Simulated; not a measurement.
# Formation energy of Te_P in GaP

Te on a P site (Te_P) in GaP (F4̄3m), in a supercell of 54 atoms, by HSE06, at geometries from r²SCAN. Formation energies are given with chemical potentials of the pure elements. For P that is the P-rich limit. Other conditions shift all charge states alike, by an amount that depends on the compounds of Te too. Each straight piece belongs to one charge state, whose charge is the slope; dots mark the transition levels.

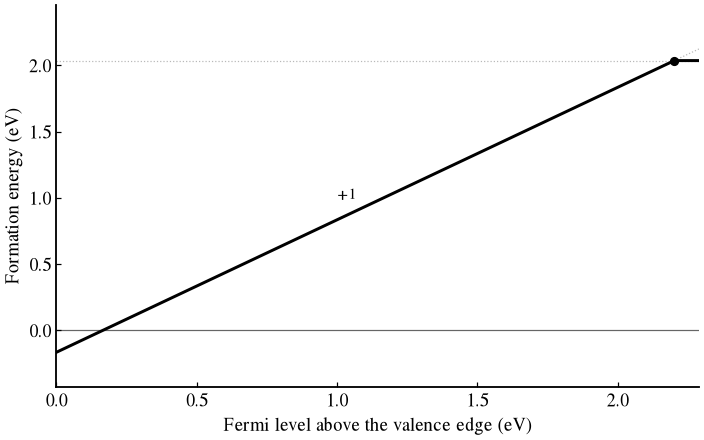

## Questions

1. Which charge state is the lowest with the Fermi level 1.8 eV above the valence edge, and what does the defect cost there?
2. Where is the level ε(+1/0)?
3. Does it act as a donor or an acceptor when the Fermi level is in the middle of the gap?

## Answers

1. +1, at 1.63 eV.
2. 2.20 eV above the valence edge, which is 0.09 eV below the conduction edge.
3. As a donor: it is positively charged.

Levels within about 0.2 eV of a band edge can't be told from shallow ones in a cell of 54 atoms. Where a line runs below zero the crystal would take up the defect until the Fermi level has moved. Charge states from +1 to −1 were run. In charge state −1 carriers would sit in a band of the host, so it is left out. The corrections for finite cell size reach 0.35 eV. The gap is 2.29 eV in HSE06. The chemical potential of Te is that of the pure element; where a compound with the host's elements holds it more firmly, the true limit is lower, which raises all these energies alike and leaves the levels alone.

Unless a measurement is named, the values are calculated.

Wall times in the study that this comes from, which may hold more runs than are used here, on shared hosts:

| run | level | formula | atoms | charge | k-mesh | cutoff | hardware | wall time |
| --- | --- | --- | --- | --- | --- | --- | --- | --- |
| SCF | HSE06 | Ga27TeP26 | 54 | -1 | 2×2×2 | 420 eV | 1 × NVIDIA GB200 (shared by up to 2 runs) with 32 threads of Arm Neoverse V2 | 27 s |
| SCF and fields at the nuclei | HSE06, spin-polarised | Ga27TeP26 | 54 | 0 | 2×2×2 | 420 eV | 1 × NVIDIA GB200 (shared by up to 2 runs) with 32 threads of Arm Neoverse V2 | 54 s |
| SCF | HSE06 | Ga27TeP26 | 54 | +1 | 2×2×2 | 420 eV | 1 × NVIDIA GB200 (shared by up to 2 runs) with 32 threads of Arm Neoverse V2 | 27 s |
| SCF | HSE06 | GaP | 54 | 0 | 2×2×2 | 420 eV | 1 × NVIDIA GB200 (shared by up to 2 runs) with 32 threads of Arm Neoverse V2 | 12 s |
| SCF | HSE06 | GaP | 2 | 0 | 6×6×6 | 420 eV | 1 × NVIDIA GB200 (shared by up to 2 runs) with 32 threads of Arm Neoverse V2 | 2.9 s |
| place-levels (post-processing) | HSE06 | Ga27TeP26 | 54 | 0 | – | – | 32 threads of Arm Neoverse V2 | 0.22 s |

Each time is that of one step. Some steps read the files of earlier runs, which need not all be listed here.
